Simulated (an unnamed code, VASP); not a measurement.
**Cross-check of BaS between VASP and the unnamed code**

Wanted: the spread between two codes on one cell, functional and k mesh. The cell comes out of the VASP series on this material, whose earlier steps may have relaxed, scaled or displaced it; both programs get it as it stands.

Main program and level: unnamed code; plane waves, with VASP 6.6.1 beside it; relaxation of cell and atoms at LDA.

## 1. Starting point

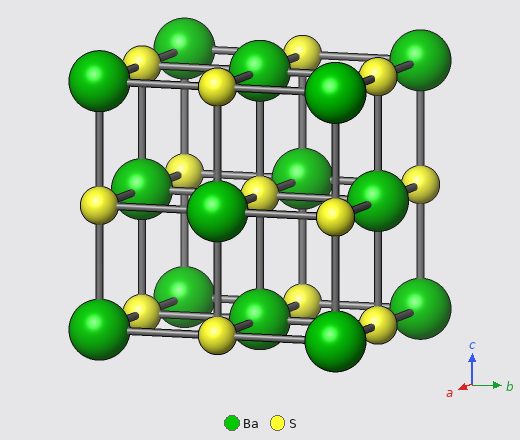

The cell as given, slightly off an axis (barium green, sulfur yellow). This picture shows the conventional cell, with its axes. Some periodic images of atoms are drawn too.

As a file:

```cif
data_structure
_symmetry_space_group_name_H-M 'Fm-3m'
_symmetry_Int_Tables_number 225
_cell_length_a 6.3027
_cell_length_b 6.3027
_cell_length_c 6.3027
_cell_angle_alpha 90.000
_cell_angle_beta 90.000
_cell_angle_gamma 90.000
_cell_volume 250.37
loop_
_atom_site_label
_atom_site_type_symbol
_atom_site_symmetry_multiplicity
_atom_site_Wyckoff_symbol
_atom_site_fract_x
_atom_site_fract_y
_atom_site_fract_z
_atom_site_occupancy
Ba1 Ba 4 a 0.00000 0.00000 0.00000 1
S1 S 4 b 0.50000 0.00000 0.00000 1
```

## 2. The unnamed code: relaxation of cell and atoms, LDA

The unnamed code runs on its default PAW (the set named soft_2) files.

The relaxed volume is the usual yardstick between codes: its relative difference is about their pressure difference at one cell divided by the bulk modulus.

Input file input.yaml:

```yaml
crystal:
  lattice:
    - [0.0, 3.1513389339, 3.1513389339]
    - [3.1513389339, 0.0, 3.1513389339]
    - [3.1513389339, 3.1513389339, 0.0]
  atoms:
    - { symbol: Ba, position: [0.0, 0.0, 0.0] }
    - { symbol: S, position: [0.5, 0.5, 0.5] }
hamiltonian:
  xc: lda
  pseudopotentials: { kind: paw }
kpoints:
  mp_grid: { grid: [6, 6, 6] }
scf:
  occupations: { method: gaussian, width: 0.03 }
relax:
  f_tol: 0.01
  max_steps: 60
  cell: { stress_tol: 0.05 }
output:
  forces: true
  stress: true
  write_density: true
  write_potential: true
  elf: true
  volumetric_format: npy
```

Command:

```console
$ dft run input.yaml --threads 4 --pin off --max-ram 9216MiB --backend cpu --events-out ev --progress --plain --runs-dir out
```

Numbers of over 12 decimals in the logs are rounded to 6 here.

What it wrote:

```text
Engine: dft, aarch64-unknown-linux-gnu
Pseudopotentials: kind: paw
Pseudopotential: Ba, paw, valence charge 10, recommended cutoff 420 eV (normal), Ba.paw
Pseudopotential: S, paw, valence charge 6, recommended cutoff 420 eV (normal), S.paw
Functional definition: SPW92
  exchange = slater_x
  correlation = pw_c
Crystal: 2 atoms, lattice volume = 62.591 Å³
Basis set: ecut = 420 eV, 1243 PW (Γ)
Bands: 12, of which v1, the nominal top of the filled ones, is band 8 counted from 1 (7 counted from 0)
Symmetry: 48 space group operations
Space group: Fm-3m (ITA 225), of the structure as read, at distance tolerance 4.0e-5 Å
k-points: 16 of 216
Non-local potential: Ba, projectors of the file, l = 0: 3, l = 1: 2, l = 2: 2, l = 3: 2
Non-local potential: S, projectors of the file, l = 0: 2, l = 1: 2, l = 2: 2
PAW form: soft (Blöchl's): semilocal exchange-correlation on the pseudo side does not see the compensation charge
PAW frozen core: Ba, regenerated for the run's functional, and the local potential with it (the file was generated under x = pbe(κ = 0.804, μ = 0.219515), c = pbe(β = 0.066725))
PAW frozen core: S, regenerated for the run's functional, and the local potential with it (the file was generated under x = pbe(κ = 0.804, μ = 0.219515), c = pbe(β = 0.066725))
PAW one-centre angular grid: Ba, 194 points (default); XC on 64 Gauss nodes
PAW one-centre angular grid: S, 110 points (default); XC on 64 Gauss nodes
Initial density: superposition of atomic densities (neutral atoms: chi_scale 0, normalization atom), corrected by the library's trained network
Initial wavefunctions: pseudopotential atomic-orbital guess
Functional: x = slater, c = lda
SCF iter   1: F=—  HF=-6653.466243 eV  |F-HF|=—  |Δ(HF+E_count)|=         —  Δρ=5.42e-3  dr2=3.05e-2  ethr=1.77e-3  ⟨swp⟩=9.4  Hψ=1578  notcnv=0
preconditioner: auto → none  [insulator: Δε(μ)=1.805 eV  Ē_g=11.833 eV  σ=0.030 eV  W_gap=1.00  n_scr=14 (ndim 8)  ℏωp=17.6 eV  f_vac=0.000  D(μ)=0.00/eV (n_scr^D=0)  ε∞_Penn≈3.2]
SCF iter   2: F=—  HF=-6653.457752 eV  |F-HF|=—  |Δ(HF+E_count)|=   8.49e-3  Δρ=2.65e-3  dr2=3.78e-3  ethr=1.91e-4  ⟨swp⟩=3.1  Hψ=492  notcnv=0
SCF iter   3: F=—  HF=-6653.456649 eV  |F-HF|=—  |Δ(HF+E_count)|=   1.10e-3  Δρ=1.17e-3  dr2=5.81e-4  ethr=2.36e-5  ⟨swp⟩=2.0  Hψ=292  notcnv=0
SCF iter   4: F=—  HF=-6653.456516 eV  |F-HF|=—  |Δ(HF+E_count)|=   1.33e-4  Δρ=2.64e-4  dr2=2.22e-5  ethr=3.63e-6  ⟨swp⟩=1.0  Hψ=192  notcnv=0
SCF iter   5: F=—  HF=-6653.456510 eV  |F-HF|=—  |Δ(HF+E_count)|=   6.14e-6  Δρ=3.87e-5  dr2=4.82e-7  ethr=1.39e-7  ⟨swp⟩=1.9  Hψ=261  notcnv=0
SCF iter   6: F=-6653.456509 eV  HF=-6653.456509 eV  |F-HF|=2.95e-8  |Δ(HF+E_count)|=   8.12e-8  Δρ=6.25e-6  dr2=4.38e-8  ethr=6.25e-10  ⟨swp⟩=8.4  Hψ=1166  notcnv=0
SCF 1 converged in 6 iterations: F = -6653.456509 eV  dr2 = 4.38e-8
  greatest PAW one-centre occupation: 0.956 electrons in one spin orbital (limit 2), on the Ba atom at site 0 (counted from 0), in its partial waves of l = 0
relax step   1: F+E_penalty+E_count = -6653.45650946 eV  Δ(F+E_penalty+E_count) = +0.000e0 eV  max|allowed force component| = 3.468e-30 eV/Å  Δτ_max = 0.0000 Å  P = -0.732 GPa  Ω = 62.591 Å³  (6 SCF iters, dr2 threshold 1.00e-7 eV, accepted)
[...]
relax step   2: F+E_penalty+E_count = -6653.45826492 eV  Δ(F+E_penalty+E_count) = -1.755e-3 eV  max|allowed force component| = 1.446e-30 eV/Å  Δτ_max = 0.0000 Å  P = +0.338 GPa  Ω = 61.265 Å³  energy of the carried Pulay correction = +3.536e-5 eV  (5 SCF iters, dr2 threshold 2.00e-7 eV, accepted)
[...]
relax step   3: F+E_penalty+E_count = -6653.45867449 eV  Δ(F+E_penalty+E_count) = -4.096e-4 eV  max|allowed force component| = 1.874e-30 eV/Å  Δτ_max = 0.0000 Å  P = -0.009 GPa  Ω = 61.678 Å³  energy of the carried Pulay correction = +2.428e-5 eV  (4 SCF iters, dr2 threshold 2.00e-7 eV, accepted)
[...]
relax step   4: F+E_penalty+E_count = -6653.45865149 eV  Δ(F+E_penalty+E_count) = +2.300e-5 eV  max|allowed force component| = 1.134e-30 eV/Å  Δτ_max = 0.0000 Å  P = -0.009 GPa  Ω = 61.678 Å³  stress off target by 9.01e-3 GPa  SCF on the basis re-selected at this cell (its energy is not comparable with the rows above)  (6 SCF iters)
basis re-selected at this cell: Δ(F+E_penalty+E_count) = +2.300e-5 eV, ΔP = -0.000 GPa vs the last step (what re-selecting the basis moved, of the pressure what is left beyond the Pulay correction that the steps carried, after the strain that the cell walked since its last selection, with what the two solves' SCF thresholds leave and, on support functions, any second-order correction that the steps lacked; it is no m [...]
SCF converged after 6 iterations
Free energy (F): -6653.458651 eV
Harris-Foulkes:  -6653.458651 eV  (|F-HF|=2.73e-12)
Internal energy: -6653.458651 eV  (E = F + TS)
E sigma→0 (E₀):  -6653.458651 eV
Fermi energy:    7.026359 eV
--- Per-component energies (eV) ---
  E_band       = -45.553599
  E_kinetic    = 277.888826
  E_local      = -384.946756  (includes V_loc(G=0)·N_el)
  E_nonlocal   = 89.445084
  E_hartree    = 120.962077
  E_xc         = -264.774014
  E_vxc        = -225.682946  (∫ρ·V_xc dr)
  E_paw        = -5626.554296  (= ΣΔE_a)
  E_vpaw       = -44.181950  (= ΣTr[D̂ρ^β])
  E_aug_tail   = -0.000001  (compensation charges beyond the density's cutoff)
  E_ewald      = -865.915286
  E_core_change = 0.435713  (= ΣΔE_core)
  E_smearing   = -0.000000  (= −TS)
  E_closure    = -0.000000  (closes the sum)
  Σ components = -6653.458651   (vs F -6653.458651, Δ=0.00e0)
--- Forces (eV/Å), atoms counted from 1 ---
  atom   1  Ba    -0.00000000     0.00000000    -0.00000000
  atom   2  S      0.00000000     0.00000000    -0.00000000
  max |Σ_I F_I| component: 2.66e-30 eV/Å
--- Stress (GPa, compression-positive) ---
       -0.009007      -0.000000      -0.000000
       -0.000000      -0.009007      -0.000000
       -0.000000      -0.000000      -0.009007
  P = ⅓ Tr σ = -0.0090 GPa (-0.090 kbar)
--- Band table (eV; the first three rows and the last of 16) ---
  k-point 0: bands = [... 4 lower, -4.2704, 6.0691, 6.0691, 6.0691, 9.7358, 9.8866, 9.8866, 9.8866]
  k-point 1: bands = [... 4 lower, -3.6120, 5.3759, 5.7088, 5.7088, 9.8826, 10.3014, 10.3014, 10.7628]
  k-point 2: bands = [... 4 lower, -2.9754, 4.4087, 5.1577, 5.1577, 10.4126, 11.4278, 11.4278, 12.2847]
  k-point 15: bands = [... 4 lower, -3.5941, 5.1435, 5.6557, 5.7537, 9.1245, 11.5337, 12.4815, 13.2597]
--- Relaxed structure (3 steps of the walk, 3 accepted, 1 SCFs on fresh bases) ---
  F+E_penalty+E_count = -6653.45865149 eV   max|allowed force component| = 1.134e-30 eV/Å   (the final SCF, on the basis selected at the relaxed cell)
  cell:  # Å, volume = 61.6776 Å³
    - [0, 3.135926, 3.135926]
    - [3.135926, 0, 3.135926]
    - [3.135926, 3.135926, 0]
  atoms:
    - { symbol: Ba, position: [0, 0, 0] }
    - { symbol: S, position: [0.5, 0.5, 0.5] }
```

Run time: 2.6 s. Hardware: 4 threads of Arm Neoverse N1, shared host; peak memory 0.32 GiB; 7.4 s of CPU time.

## 3. VASP: relaxation of cell and atoms, LDA

The same cell, functional (in two slightly different forms), mesh and smearing now go to VASP, with its own data sets and cutoff.

Lines of VASP's logs that name or quote its potential files are left out.

Input file INCAR:

```
SYSTEM = BaS
PREC = Accurate
ENCUT = 450
EDIFF = 1E-06
NELM = 100
ISMEAR = 0
SIGMA = 0.03
LREAL = .FALSE.
ALGO = Normal
GGA = CA
NBANDS = 14
LORBIT = 11
LWAVE = .FALSE.
LCHARG = .FALSE.
KPAR = 4
IBRION = 2
NSW = 50
ISIF = 3
EDIFFG = -0.006
```

Input file POSCAR:

```
BaS
1.0
    0.0000000000      3.1513389339      3.1513389339
    3.1513389339      0.0000000000      3.1513389339
    3.1513389339      3.1513389339      0.0000000000
Ba S
1 1
Direct
    0.0000000000      0.0000000000      0.0000000000
    0.5000000000      0.5000000000      0.5000000000
```

Input file KPOINTS:

```
Automatic mesh
0
Gamma
6 6 6
0 0 0
```

PAW data sets: Ba_sv and S (LDA family, release 64).

Command:

```console
$ mpirun -np 4 vasp_std
```

What it wrote:

```text
[banner, memory and clock lines left out]
running    4 mpi-ranks, on    1 nodes
 distrk:  each k-point on    1 cores,    4 groups
 distr:  one band on    1 cores,    1 groups

 POSCAR found type information on POSCAR BaS
 POSCAR found :  2 types and       2 ions
 LDA part: xc-table for (Slater(with rela. corr.)+CA(PZ))
 , standard interpolation
 POSCAR, INCAR and KPOINTS ok, starting setup
 FFT: planning ... GRIDC
 FFT: planning ... GRID_SOFT
 FFT: planning ... GRID
 WAVECAR not read
 entering main loop
       N       E                     dE             d eps       ncg     rms          rms(c)
DAV:   1     0.761529617970E+02    0.76153E+02   -0.65008E+03   448   0.898E+02
DAV:   2    -0.734208538048E+01   -0.83495E+02   -0.76803E+02   580   0.170E+02
DAV:   3    -0.116056805372E+02   -0.42636E+01   -0.42244E+01   626   0.406E+01
DAV:   4    -0.116906166189E+02   -0.84936E-01   -0.84906E-01   556   0.554E+00
DAV:   5    -0.116920166214E+02   -0.14000E-02   -0.14000E-02   664   0.576E-01    0.513E+00
DAV:   6    -0.112024452860E+02    0.48957E+00   -0.78327E-01   520   0.514E+00    0.359E+00
DAV:   7    -0.111794930081E+02    0.22952E-01   -0.15753E-01   578   0.216E+00    0.200E+00
DAV:   8    -0.111750869934E+02    0.44060E-02   -0.20144E-02   508   0.851E-01    0.176E-01
DAV:   9    -0.111741786687E+02    0.90832E-03   -0.30224E-03   526   0.337E-01    0.134E-01
DAV:  10    -0.111743388337E+02   -0.16016E-03   -0.25486E-04   520   0.117E-01    0.301E-02
DAV:  11    -0.111743215182E+02    0.17315E-04   -0.63392E-05   556   0.473E-02    0.153E-02
DAV:  12    -0.111743222432E+02   -0.72501E-06   -0.55032E-06   510   0.140E-02
   1 F= -.11174322E+02 E0= -.11174322E+02  d E =-.111743E+02
 curvature:   0.00 expect dE= 0.000E+00 dE for cont linesearch  0.000E+00
 trial: gam= 0.00000 g(F)=  0.361E-60 g(S)=  0.554E-07 ort = 0.000E+00 (trialstep = 0.100E+01)
 search vector abs. value=  0.555E-07
 reached required accuracy - stopping structural energy minimisation
```

OUTCAR, selected parts (step 3):

```text
ion  position               nearest neighbor table
   1  0.000  0.000  0.000-   2 3.15   2 3.15   2 3.15   2 3.15   2 3.15   2 3.15
   2  0.500  0.500  0.500-   1 3.15   1 3.15   1 3.15   1 3.15   1 3.15   1 3.15

  LATTYP: Found a face centered cubic cell.
 ALAT       =     6.3026778678

 Subroutine GETGRP returns: Found 48 space group operations
 (whereof 48 operations were pure point group operations)

The static configuration has the point symmetry O_h .

 Found     16 irreducible k-points:

   k-points           NKPTS =     16   k-points in BZ     NKDIM =     16   number of bands    NBANDS=     14

   dimension x,y,z NGX =    32 NGY =   32 NGZ =   32
   dimension x,y,z NGXF=    64 NGYF=   64 NGZF=   64

   ENCUT  =  450.0 eV  33.07 Ry    5.75 a.u.   7.71  7.71  7.71*2*pi/ulx,y,z

   NELECT =      16.0000    total number of electrons

 k-points in reciprocal lattice and weights: Automatic mesh
   0.00000000  0.00000000  0.00000000       0.005
   0.16666667  0.00000000  0.00000000       0.037
   0.33333333  0.00000000  0.00000000       0.037
   0.50000000  0.00000000  0.00000000       0.019
   0.16666667  0.16666667  0.00000000       0.028
   0.33333333  0.16666667  0.00000000       0.111
   0.50000000  0.16666667  0.00000000       0.111
  -0.33333333  0.16666667  0.00000000       0.111
  -0.16666667  0.16666667  0.00000000       0.056
[...]
-0.33333333  0.33333333  0.16666667       0.111
  -0.33333333  0.50000000  0.16666667       0.056

 average (electrostatic) potential at core
       1 -35.7086       2 -88.1574

 E-fermi :   1.6690

 k-point     1 :       0.0000    0.0000    0.0000
  band No.  band energies     occupation
    ...
      4      -9.4913      2.00000
      5      -8.9197      2.00000
      6       1.4589      2.00000
      7       1.4589      2.00000
      8       1.4589      2.00000
      9       4.9679      0.00000
     10       5.1590      0.00000
     11       5.1590      0.00000
     12       5.1590      0.00000
     13       6.1880      0.00000
    ...

 k-point     2 :       0.1667    0.0000    0.0000
  band No.  band energies     occupation
    ...
      4      -9.5029      2.00000
      5      -8.3205      2.00000
      6       0.7389      2.00000
      7       1.0740      2.00000
      8       1.0740      2.00000
      9       5.2044      0.00000
     10       5.5926      0.00000
     11       5.5926      0.00000
     12       6.0007      0.00000
     13       7.0296      0.00000
    ...

 k-point     3 :       0.3333    0.0000    0.0000
  band No.  band energies     occupation
    ...
      4      -9.5256      2.00000
      5      -7.7010      2.00000
      6      -0.2514      2.00000
      7       0.4961      2.00000
      8       0.4961      2.00000
      9       5.7912      0.00000
     10       6.7503      0.00000
     11       6.7503      0.00000
     12       7.5050      0.00000
     13       8.9016      0.00000
    ...

  Total       -0.0008749     -0.0008749     -0.0008749      0.0000000      0.0000000      0.0000000
  in kB       -0.0223956     -0.0223956     -0.0223956      0.0000000      0.0000000      0.0000000
  external PRESSURE =      -0.0223956 kB  Pullay stress =       0.0000000 kB

  energy-cutoff  :      450.00
  volume of cell :       62.59
      direct lattice vectors                 reciprocal lattice vectors
     0.000000000  3.151338934  3.151338934    -0.158662718  0.158662718  0.158662718
     3.151338934  0.000000000  3.151338934     0.158662718 -0.158662718  0.158662718
     3.151338934  3.151338934  0.000000000     0.158662718  0.158662718 -0.158662718

 POSITION                                       TOTAL-FORCE (eV/Angst)
 -----------------------------------------------------------------------------------
      0.00000      0.00000      0.00000         0.000000     -0.000000      0.000000
      3.15134      3.15134      3.15134        -0.000000      0.000000     -0.000000
 -----------------------------------------------------------------------------------
    total drift:                                0.000000     -0.000000     -0.000000

  FREE ENERGIE OF THE ION-ELECTRON SYSTEM (eV)
  ---------------------------------------------------
  free  energy   TOTEN  =       -11.1743222432 eV

  energy  without entropy=      -11.1743222432  energy(sigma->0) =      -11.17432224

 reached required accuracy - stopping structural energy minimisation

 total charge
# of ion       s       p       d       tot
------------------------------------------
    1        2.012   5.608   0.308   7.928
    2        1.323   2.420   0.000   3.743
--------------------------------------------------
tot          3.335   8.027   0.308  11.671

[... 3 further parts left out ...]
```

## 4. Comparison

Known differences besides the PAW data sets themselves: the two LDA forms differ slightly; both relaxations stop at a tolerance, which leaves soft axes loose, and VASP keeps its plane-wave basis; the cutoff is 420 eV in the unnamed code and 450 eV in VASP; the unnamed code makes its cores anew for this functional, VASP keeps those of its LDA data sets; the unnamed code adds a Pulay correction to the stress that steers its cell, VASP none. Total energies have different zeros and are not compared.

The two programs side by side:

```tsv
quantity	unnamed code	VASP	difference
volume (Å³)	61.68	62.59	-1.46 %
edge a after relaxation, in the typed setting (Å)	4.435	4.457	-0.49 %
```

The walks stopped with -0.01 GPa left in the unnamed code and 0.00 GPa in VASP; each walk ends within a tolerance, so the volume difference is uncertain by about these residues over the bulk modulus, most in soft cells.

A further unnamed-code single point at VASP's end cell gives -0.73 GPa where VASP has 0.00 GPa.

## 5. Summary of results

```json
{"difference in volume (relaxation of cell and atoms, LDA)": "-1.5 %"}
```

What this shows: The difference in volume is -1.5 % (relaxation of cell and atoms, LDA), beyond the 1.2 % picked in this series as the mark of a large difference, as far as the stopping tolerances let one tell. A pressure difference of -0.73 GPa at VASP's end cell goes with -1.5 % of volume. Differences of this kind measure data sets and numerical settings, not the functional's error against experiment.

[Lines on the potential files, build, host, timing and source positions are cut from VASP's logs without a mark.]

[Logs are printed without paths, hosts, clocks, repeated set-up lines and the standing remarks that a program may print on its own settings, such as how far it seeks lower states.]

[Hosts, paths, dates, database ids (printed as entryN), source tags and the programs' standing remarks are cut or masked in the printed files.]
